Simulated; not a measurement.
# Zone-centre vibrations of ZnS

Wurtzite-2H (ZnS) in the hexagonal space group P6₃mc, with a = 3.807 Å and c = 6.247 Å. The modes were computed with r²SCAN by linear response (a plane-wave cutoff of 500 eV and 9 × 9 × 4 k-points), at the computed lattice constants. Each line is drawn with a width of 6 cm⁻¹, chosen for the plot; the lines are those of transverse modes, and the longitudinal ones of polar modes lie higher.

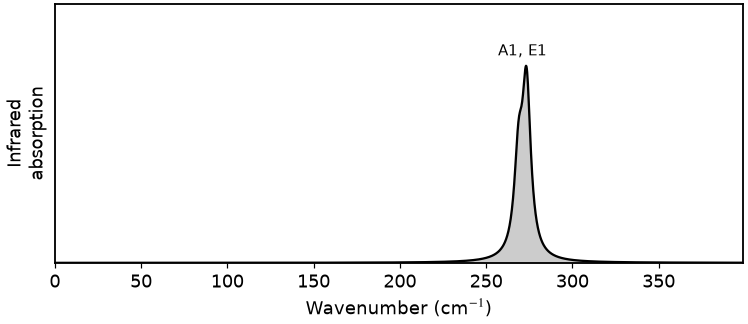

The primitive cell has four atoms, so there are 9 optical modes at the zone centre; they fall on six frequencies. The strongest infrared line is the E1 one at 273.4 cm⁻¹.

Run time: 2.9 min on 4 threads of Arm Neoverse V2, shared host (DFPT phonons, r2SCAN, ZnS, 4 atoms, k-mesh 9×9×4, cutoff 500 eV).
